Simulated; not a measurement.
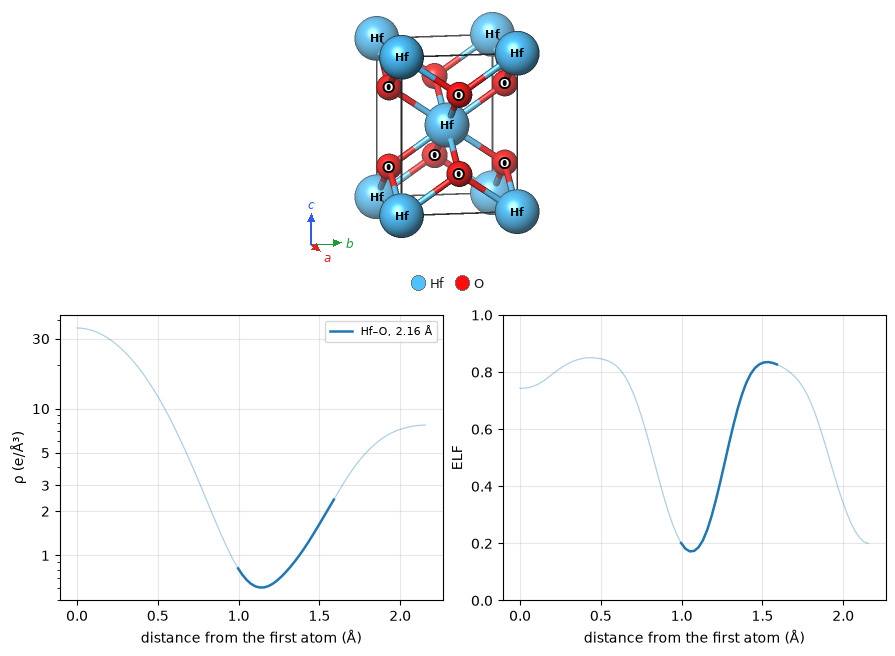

Figure. HfO$_{2}$. Valence pseudo-density and electron localisation function along straight lines between neighbouring atoms. Thin, pale parts lie inside the atomic spheres. The structure is drawn too.

Space group I4/mmm; changed on purpose from its base cell (normal strain along x -0.0400, normal strain along y +0.0000); computed pressure about 12 GPa in this cell.

Method: DFT PBEsol, scalar-relativistic, plane waves, PAW.

The density is the valence pseudo-density of a PAW calculation; it isn't the true density close to the nuclei.

> What can be read from the curves?

Hf–O (2.16 Å): ρ is about 0.64 e/Å³ halfway; the ELF peaks at about 0.85 in the valence shell of O, 0.6 Å from its nucleus, and drops to about 0.15 between the two atoms; no localised pair shows between them.

Time and hardware: the PBEsol single point behind this (3 atoms in its input) took 1.5 s (wall time) on one thread of AMD EPYC 9R45 (Zen 5), with a peak memory of 0.41 GiB. The host was shared, and the program was a development build.
